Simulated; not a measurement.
# Lu on the Ca site in CaO: how the atoms around it move

Lu on the Ca site in CaO, a crystal with space group Fm3̄m: neutral, in a supercell of 54 atoms whose total spin moment was set to 1 μB. The atoms were relaxed with r²SCAN.

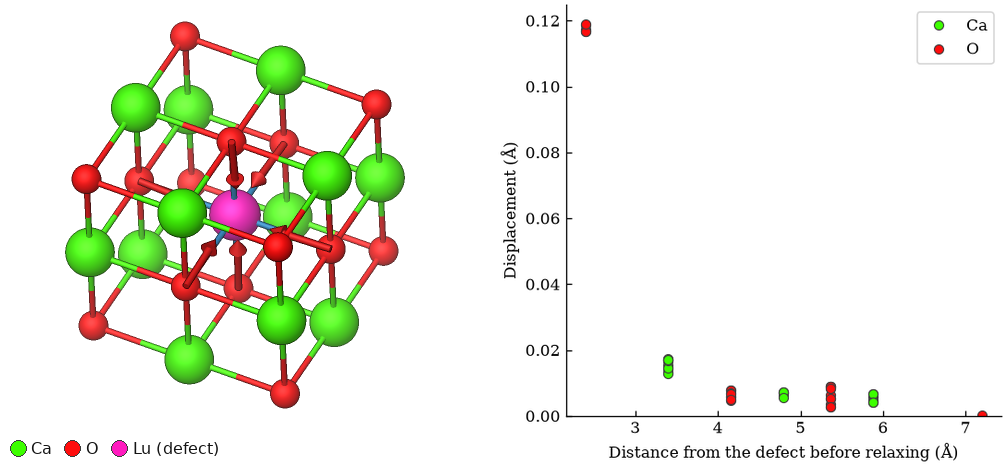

Left: the surroundings of the defect before relaxing, with arrows 13 times as long as the displacements. Right: how far each other atom moves.

The nearest neighbours of the Lu atom are six O. Their distance from it shrinks from 2.40 to 2.28 Å on average. The largest displacement of another atom is 0.12 Å; beyond 5.1 Å, half the shortest distance between a defect and its periodic image, no atom moves by more than 0.01 Å.

Run time: 6.4 min on 4 threads of Intel Xeon Platinum 8259CL at 2.50GHz (Skylake/Cascade Lake), shared host (relaxation of atoms, r2SCAN, spin-polarised, Ca26LuO27, 54 atoms, k-mesh 1×1×1, cutoff 500 eV).
